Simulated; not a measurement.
# Energies of collinear orders in KMnAs

KMnAs, tetragonal, space group P4/nmm (No. 129), a = 4.372 Å and c = 7.975 Å. Several collinear patterns were run to self-consistency, and a Heisenberg model was made from the exchange couplings of one of them. Level: PBEsol.

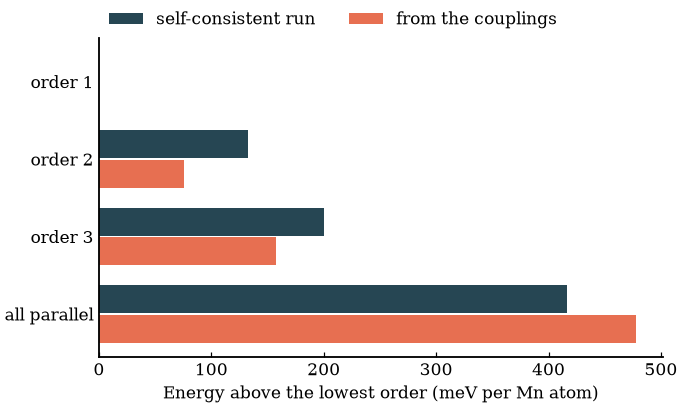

The table tells how many Mn neighbours at a given distance are antiparallel, for the strongest couplings that tell these orders apart (J in meV). Turning one neighbour from parallel to antiparallel adds 2J to the energy per atom.

| order | of 4 at 3.09 Å (J = −59.7) | of 4 at 4.37 Å (J = −20.1) | self-consistent (meV) | from couplings (meV) |
| --- | --- | --- | --- | --- |
| order 1 | 4 | 0 | 0.00 | 0.00 |
| order 2 | 2 | 4 | 132.8 | 75.9 |
| order 3 | 2 | 2 | 199.9 | 157.3 |
| all parallel | 0 | 0 | 416.9 | 477.9 |

Of the four collinear orders, order 1 is lowest, 132.8 meV under order 2. The parallel order costs the most, 416.9 meV. Other patterns weren't tried. The couplings, taken from small rotations in the lowest state, give these energies only roughly: they are off by up to 61.0 meV. Whether the real crystal orders in this way isn't compared here. The cell is a computed one from the Materials Project, not a measured one.

Wall times of the underlying runs (PBEsol, spin-polarised, KMnAs, cutoff 420 eV), all on 8 threads of Arm Neoverse V2, shared host:

| run | atoms | k-mesh | runs | wall time |
| --- | --- | --- | --- | --- |
| SCF | 6 | 8×8×6 | 2 | 9.4 to 14 s each |
| SCF | 12 | 8×4×6 | 1 | 17 s |
| SCF | 12 | 4×8×6 | 1 | 12 s |
| SCF, exchange couplings and bands, from a saved state | 6 | 8×8×6 | 1 | 3.6 min |

Each time is that of one step. Some steps read the files of earlier runs, which need not all be listed here.
